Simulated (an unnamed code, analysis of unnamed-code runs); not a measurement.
# Charge state 0 of V_B-V_N in BN (P6_3/mmc), part 2 of 2

Aim: the structure, spin and electronic states of V_B-V_N in BN (P6_3/mmc) with charge 0. The model is a cell of 128 host atoms with 1 B and 1 N taken out.

unnamed code; plane-wave PAW DFT, PBEsol; relaxation and single points of a defect supercell.

So far: The structure; Relaxation, PBEsol.

### 3. Single point

Level of this step: plane-wave PAW DFT, PBEsol; single point of a neutral defect supercell on the structure relaxed with PBEsol (unnamed code).

This run also reports how far each state near the gap is spread.

q0.point/input.yaml reads:

```yaml
crystal:
  checkpoint: "../q0.relax_smeared.run"
  host: checkpoint
basis:
  ecutwfc: 420
  xc_grid: 2
hamiltonian:
  xc: pbesol
kpoints:
  mp_grid: { grid: [1, 1, 1] }
scf:
  occupations: { method: fermi_dirac, width: 0.01 }
  max_iter: 100
output:
  forces: true
  eigenvalues: true
  charged_corrections:
    epsilon: [4.79, 4.79, 2.73]
    static_epsilon: [6.56, 6.56, 3.17]
    defect_position: [0.375, 0.5, 0.375]
  eigenstates: { localisation: true }
  populations: true
  band_densities: [{ bands: [v1, v1] }, { bands: [c1, c1] }]
  write_density: true
  write_potential: true
  volumetric_format: npy
  elf: true
checkpoint:
  read: "../q0.relax_smeared.run"
  write: "../q0.point.run"
  compress: false
  write_wavefunctions: false
  write_every: 100000
```

The run is started by

```
> dft run input.yaml --threads 4 --pin off --max-ram 14131MiB --backend cpu --events-out ev --progress --plain --runs-dir out
```

Numbers of over 12 decimals in the logs are rounded to 6 here.

Output:

```text
[...]
crystal.checkpoint: the structure is that of <dir>, a `relax` run, at its step 9: its result, under pbesol at a charge of 0 e; 126 atoms read, 0 with a starting moment; crystal.structure_sha256 for this input is
[...]
Crystal: 126 atoms, lattice volume = 1157.414 Å³
Basis set: ecut = 420 eV, 22641 PW (Γ), exchange–correlation on 144×144×180 points (8 copies of the dense FFT grid, shifted against one another)
Bands: 378, of which v1, the nominal top of the filled ones, is band 252 counted from 1 (251 counted from 0)
Symmetry: 1 space group operations
[...]
k-points: 1
[...]
SCF iter   1: F=—  HF=-33617.613841 eV  |F-HF|=—  |Δ(HF+E_count)|=         —  Δρ=1.30e-6  dr2=2.45e-8  ethr=1.53e-11  ⟨swp⟩=4.0  Hψ=873  notcnv=0
[...]
SCF iter   2: F=-33617.613841 eV  HF=-33617.613841 eV  |F-HF|=2.58e-8  |Δ(HF+E_count)|=   1.15e-9  Δρ=1.40e-6  dr2=3.05e-8  ethr=4.85e-12  ⟨swp⟩=7.0  Hψ=1755  notcnv=0
SCF 1 converged in 2 iterations: F = -33617.613841 eV  dr2 = 3.05e-8
[...]
SCF converged after 2 iterations
Free energy (F): -33617.613841 eV
[...]
Internal energy: -33617.613841 eV  (E = F + TS)
E sigma→0 (E₀):  -33617.613841 eV
Fermi energy:    4.559425 eV
[...]
--- Forces (eV/Å), atoms counted from 1 ---
  atom   1  B      0.00066249    -0.00056474     0.00069750
  atom   2  B      0.00011649     0.00307627    -0.00022263
  [... 1 atom left out ...]
  atom   4  N     -0.00425016     0.00015209    -0.00024203
  [... 5 atoms left out ...]
  atom  10  B     -0.00080839     0.00075601     0.00002560
  [... 1 atom left out ...]
  atom  12  N     -0.00240956    -0.00243833    -0.00042006
  [... 5 atoms left out ...]
  atom  18  B      0.00029727     0.00184579     0.00027938
  [... 17 atoms left out ...]
  atom  36  N      0.00245782     0.00092254     0.00020962
  [... 5 atoms left out ...]
  atom  42  B      0.00280008     0.00192740     0.00024415
  [... 7 atoms left out ...]
  atom  50  N     -0.00122144    -0.00490100     0.00055894
  [... 23 atoms left out ...]
  atom  74  N      0.00200067    -0.00284933     0.00008005
  [... 5 atoms left out ...]
  atom  80  B     -0.00148508     0.00264956     0.00023039
  [... 1 atom left out ...]
  atom  82  N      0.00114764    -0.00288568    -0.00074031
  [... 44 atoms left out ...]
  max |Σ_I F_I| component: 1.78e-4 eV/Å
--- Band table (eV) ---
[...]
--- Löwdin populations: 126 sites ---
  site symbol       q [e]
     0      B      2.6211
     1      B      2.6028
  [... 1 atom left out ...]
     3      N      5.3104
  [... 5 atoms left out ...]
     9      B      2.7677
  [... 1 atom left out ...]
    11      N      5.3177
  [... 5 atoms left out ...]
    17      B      2.6357
  [... 17 atoms left out ...]
    35      N      5.3104
  [... 5 atoms left out ...]
    41      B      2.7677
  [... 7 atoms left out ...]
    49      N      5.1946
  [... 23 atoms left out ...]
    73      N      5.3177
  [... 5 atoms left out ...]
    79      B      2.6357
  [... 1 atom left out ...]
    81      N      5.1947
  [... 44 atoms left out ...]
  spilling = 0.007021 (of n_electrons = 504.000000)
--- Band densities, each state counted as filled ---
  window                                       electrons  max residual (eV)  cut levels
  bands: [v1, v1]                               2.000000             1.7e-9           0
  bands: [c1, c1]                               2.000000             9.7e-5           0
```

Run time: 12 s. Hardware: 4 threads of Arm Neoverse V2, shared host; peak memory 1.5 GiB; 44 s of CPU time.

States next to the filling edge at the first k-point, on the run's own zero (eigenstates.tsv). The participation number counts the atoms that a state is spread over, of 126; bands count from 0.

```tsv
spin	band	energy (eV)	occupation	participation	largest share on	share
both	246	3.995	2.00	30.4	N8	0.07
both	247	3.996	2.00	32.4	N32	0.07
both	248	4.005	2.00	34.4	N118	0.06
both	249	4.040	2.00	42.2	N106	0.05
both	250	4.088	2.00	26.6	N50	0.10
both	251	4.170	2.00	20.2	N82	0.11
both	252	4.949	0.00	3.9	N50	0.35
both	253	7.965	0.00	8.4	B10	0.23
both	254	8.665	0.00	56.5	B64	0.05
both	255	8.672	0.00	62.5	B72	0.04
both	256	8.796	0.00	59.5	B38	0.04
```

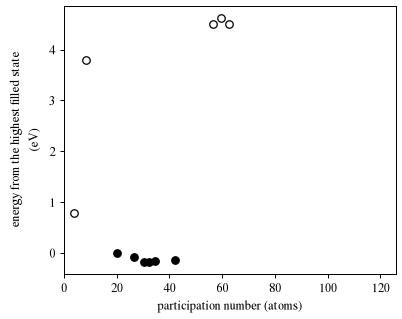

States next to the filling edge at the first k-point: energy against spread. Filled marks are occupied, open marks empty.

Under PBEsol at the zone centre alone, the highest filled state is spread over 20 of 126 atoms, and the lowest empty one, 0.78 eV above it, is spread over 4 of 126 atoms.

Löwdin populations of the atoms near the centre, and their excess over far atoms of the same element, which can also hold differences between inequivalent host sites (the log counts sites from 0):

```tsv
atom	distance from the centre (Å)	electrons	excess
B42	1.82	2.768	0.147
B10	1.82	2.768	0.147
N82	1.94	5.195	-0.130
N50	1.94	5.195	-0.130
N74	2.45	5.318	-0.007
B80	2.45	2.636	0.015
N12	2.45	5.318	-0.007
B18	2.45	2.636	0.015
```

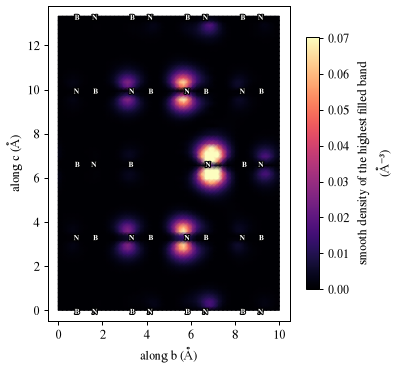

Smooth density of the highest filled band in the bc plane at fractional x = 0.375, through the centre, with atoms of B and N within 0.45 Å of it.

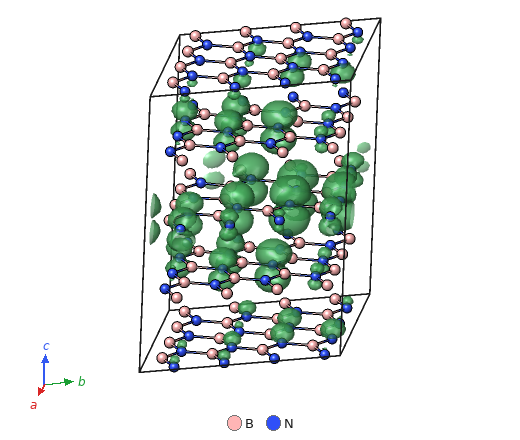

Surface of smooth density of the highest filled band = 0.0061 Å⁻³, which holds about 70 % of the integral of its size.

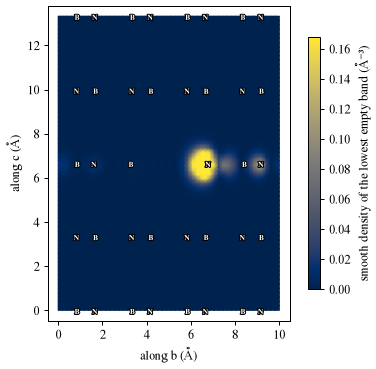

Smooth density of the lowest empty band in the bc plane at fractional x = 0.375, through the centre, with atoms of B and N within 0.45 Å of it.

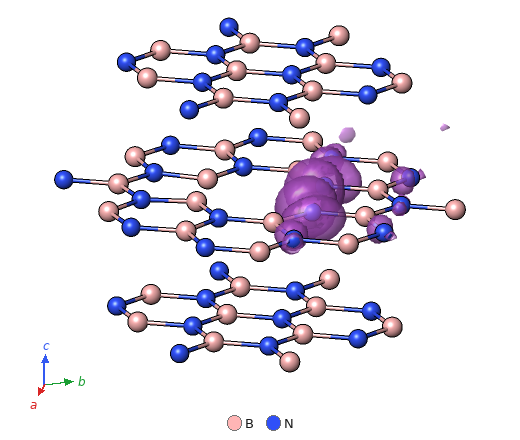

Surface of smooth density of the lowest empty band = 0.055 Å⁻³, which holds about 70 % of the integral of its size. Atoms within 5.5 Å of the centre are drawn.

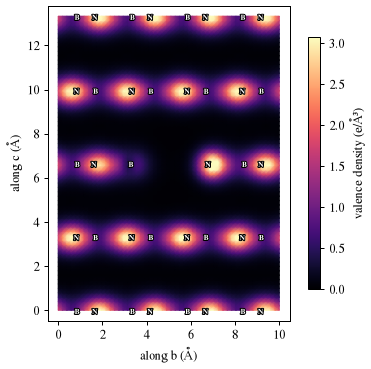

Valence density in the bc plane at fractional x = 0.375, through the centre, with atoms of B and N within 0.45 Å of it. It is the smooth field of the valence electrons, not physical close to the nuclei.

### 4. A twin run

The first relaxation is repeated from undisplaced atoms, with a change in its input.

q0.try0/input.yaml reads:

```yaml
crystal:
  lattice:
    - [2.504, 0.0, 0.0]
    - [-1.252, 2.168528, 0.0]
    - [0.0, 0.0, 6.661]
  atoms:
    - { symbol: B, position: [0.33333333, 0.66666667, 0.25] }
    - { symbol: B, position: [0.66666667, 0.33333333, 0.75] }
    - { symbol: "N", position: [0.66666667, 0.33333333, 0.25] }
    - { symbol: "N", position: [0.33333333, 0.66666667, 0.75] }
  supercell: [4, 4, 2]
  defects: [{ vacancy: 49 }, { vacancy: 43 }]
basis:
  ecutwfc: 420
  xc_grid: 2
hamiltonian:
  xc: pbesol
kpoints:
  mp_grid: { grid: [1, 1, 1] }
scf:
  occupations: { method: fermi_dirac, width: 0.01 }
  max_iter: 100
output:
  forces: true
  charged_corrections:
    epsilon: [4.79, 4.79, 2.73]
    static_epsilon: [6.56, 6.56, 3.17]
    defect_position: [0.375, 0.5, 0.375]
relax:
  f_tol: 0.01
  max_steps: 40
  escape_saddle: false
```

Output:

```text
[...]
Crystal: 126 atoms, lattice volume = 1157.414 Å³
Basis set: ecut = 420 eV, 22641 PW (Γ), exchange–correlation on 144×144×180 points (8 copies of the dense FFT grid, shifted against one another)
Bands: 378, of which v1, the nominal top of the filled ones, is band 252 counted from 1 (251 counted from 0)
Symmetry: 4 space group operations
[...]
k-points: 1
[...]
SCF iter   1: F=—  HF=-33617.415678 eV  |F-HF|=—  |Δ(HF+E_count)|=         —  Δρ=1.37e-2  dr2=3.06e0  ethr=1.77e-3  ⟨swp⟩=7.0  Hψ=1896  notcnv=0  defer=7
[...]
SCF iter  14: F=-33616.671395 eV  HF=-33616.671396 eV  |F-HF|=8.21e-7  |Δ(HF+E_count)|=   2.09e-7  Δρ=6.35e-6  dr2=9.57e-7  ethr=4.96e-10  ⟨swp⟩=2.0  Hψ=796  notcnv=0
SCF 1 converged in 14 iterations: F = -33616.671395 eV  dr2 = 9.57e-7
[...]
relax step   1: F+E_penalty+E_count = -33616.67139509 eV  Δ(F+E_penalty+E_count) = +0.000e0 eV  max|allowed force component| = 2.014e0 eV/Å  Δτ_max = 0.0000 Å  (14 SCF iters, dr2 threshold 2.50e-6 eV, accepted)
[...]
relax step   2: F+E_penalty+E_count = -33617.19594419 eV  Δ(F+E_penalty+E_count) = -5.245e-1 eV  max|allowed force component| = 1.167e0 eV/Å  Δτ_max = 0.0719 Å  (15 SCF iters, dr2 threshold 1.00e-4 eV, accepted)
[...]
relax step   5: F+E_penalty+E_count = -33617.61130445 eV  Δ(F+E_penalty+E_count) = -1.355e-2 eV  max|allowed force component| = 8.626e-2 eV/Å  Δτ_max = 0.0496 Å  (6 SCF iters, dr2 threshold 5.17e-5 eV, accepted)
[...]
relax step   8: F+E_penalty+E_count = -33617.61385290 eV  Δ(F+E_penalty+E_count) = -5.624e-5 eV  max|allowed force component| = 5.108e-3 eV/Å  Δτ_max = 0.0016 Å  (6 SCF iters, accepted)
NSCF: frozen V_eff on 1 k-points
[...]
SCF converged after 6 iterations
Free energy (F): -33617.613853 eV
[...]
Internal energy: -33617.613853 eV  (E = F + TS)
E sigma→0 (E₀):  -33617.613853 eV
Fermi energy:    4.558740 eV
[...]
--- Forces (eV/Å), atoms counted from 1 ---
  atom   1  B      0.00008674     0.00013067    -0.00000066
  atom   2  B      0.00000000    -0.00043634     0.00000000
  [... 7 atoms left out ...]
  atom  10  B      0.00044387    -0.00510809     0.00000000
  [... 1 atom left out ...]
  atom  12  N      0.00014231     0.00313477     0.00000000
  [... 5 atoms left out ...]
  atom  18  B      0.00178846    -0.00049910     0.00000000
  [... 17 atoms left out ...]
  atom  36  N      0.00003727     0.00180509     0.00000000
  [... 5 atoms left out ...]
  atom  42  B     -0.00044387    -0.00510809     0.00000000
  [... 7 atoms left out ...]
  atom  50  N     -0.00092181    -0.00106598     0.00000000
  [... 5 atoms left out ...]
  atom  56  B     -0.00117414    -0.00264243     0.00000000
  [... 17 atoms left out ...]
  atom  74  N     -0.00014231     0.00313477     0.00000000
  [... 5 atoms left out ...]
  atom  80  B     -0.00178846    -0.00049910     0.00000000
  [... 1 atom left out ...]
  atom  82  N      0.00092181    -0.00106598     0.00000000
[...]
max |Σ_I F_I| component: 4.73e-5 eV/Å
--- Band table (eV) ---
[...]
--- Relaxed structure (8 steps of the walk, 8 accepted, 0 SCFs on fresh bases) ---
  F+E_penalty+E_count = -33617.61385290 eV   max|allowed force component| = 5.108e-3 eV/Å
  atoms:
    - { symbol: B, position: [0.083344, 0.166687, 0.126033] }
    - { symbol: B, position: [0.161749, 0.073498, 0.375000] }
[...]
- { symbol: B, position: [0.185560, 0.326845, 0.375000] }
    [... 1 atom left out ...]
    - { symbol: N, position: [0.099288, 0.414070, 0.375000] }
[...]
- { symbol: B, position: [0.180895, 0.580088, 0.375000] }
[...]
- { symbol: N, position: [0.327798, 0.162105, 0.375000] }
[...]
- { symbol: B, position: [0.391285, 0.326845, 0.375000] }
[...]
- { symbol: N, position: [0.346682, 0.678166, 0.375000] }
    [... 5 atoms left out ...]
    - { symbol: B, position: [0.424679, 0.839839, 0.375000] }
    [... 17 atoms left out ...]
    - { symbol: N, position: [0.564782, 0.414070, 0.375000] }
    [... 5 atoms left out ...]
    - { symbol: B, position: [0.649192, 0.580088, 0.375000] }
    [... 1 atom left out ...]
    - { symbol: N, position: [0.581484, 0.678166, 0.375000] }
    [... 44 atoms left out ...]
```

Run time: 79 s. Hardware: 4 threads; peak memory 1.5 GiB.

The change under test: symmetric start. Keys that steer the run, such as step limits, occupations and the start, can differ too, as the input shows.

Step by step:

```tsv
step	energy less that of the first step (eV)	largest force component (eV/Å)
1	0.0000	2.0137
2	-0.5245	1.1670
3	-0.8593	0.8948
4	-0.9264	0.4512
5	-0.9399	0.0863
6	-0.9417	0.0570
7	-0.9424	0.0208
8	-0.9425	0.0051
```

Forces are held to the 4 operations that the run works with; a distortion that breaks them can't arise in this run.

The atoms that moved most (Å):

```tsv
atom	dx	dy	dz	length
B42	-0.222	-0.056	0.000	0.229
B10	0.222	-0.056	0.000	0.229
N12	0.173	-0.023	0.000	0.174
N74	-0.173	-0.023	0.000	0.174
B80	-0.159	-0.028	0.000	0.161
B18	0.159	-0.028	0.000	0.161
N50	0.076	0.100	0.000	0.125
N82	-0.076	0.100	0.000	0.125
```

With the change (symmetric start) the relaxation ends 0.000 eV below the first, level with it.

From the caveats of place-levels on the PBEsol run of this state at the zone centre alone, each cut to its opening words:

- charge 0: its only k-point is the zone centre, where a defect's energies can be off by tenths of an eV or more

The relaxation ends 7.5 meV an atom lower, with a largest force component of 0.0051 eV/Å.

### 5. Results

```
charge                                                                 : 0
total moment                                                           : none, the run has no spin polarisation
energy gained in the first finished relaxation of this state as set up : 6.20 eV, from the randomly displaced start
largest displacement from the ideal sites                              : 0.23 Å
atoms nearest to the centre                                            : B 1.82, B 1.82, N 1.94, N 1.94, N 2.45, B 2.45, N 2.45, B 2.45 Å
highest filled state at the first k-point                              : spread over 20 of 126 atoms
lowest empty state at the first k-point                                : 0.78 eV above it, spread over 4 of 126 atoms
```

At charge 0 the cell relaxes by 6.20 eV from its start (a figure that depends in part on that start) in its first finished relaxation; after the last one (PBEsol) atoms stand up to 0.23 Å from the ideal sites; at the first k-point the highest filled state is spread over 20 of 126 atoms and the lowest empty one lies 0.78 eV above it. place-levels (PBEsol) holds charge 0 at 0 μB (lowest) and 2 μB (0.37 eV over the lowest). The energy fell by 6.197 eV from the randomly displaced start; against the sites as typed, B10 ends farthest off, by 0.23 Å, once the mean shift is taken out. With the change (symmetric start) the relaxation ends 0.000 eV below the first, level with it. Limits: sampling at the zone centre alone can move energies of charged and open-shell states by tenths of an eV or more in cells of this size; PBEsol makes the gap too small and tends to spread out bound carriers.

[Logs are printed without paths, hosts, clocks, repeated set-up lines and the standing remarks that a program may print on its own settings, such as how far it seeks lower states.]

[Hosts, paths, dates, database ids (printed as entryN), source tags and the programs' standing remarks are cut or masked in the printed files.]

[A defect's name tells the site on which it was built; relaxed atoms can leave that site.]

[For some hosts the program warned that the k-mesh of the response run may be too coarse for force constants and the static dielectric constant; such warnings are not shown here.]
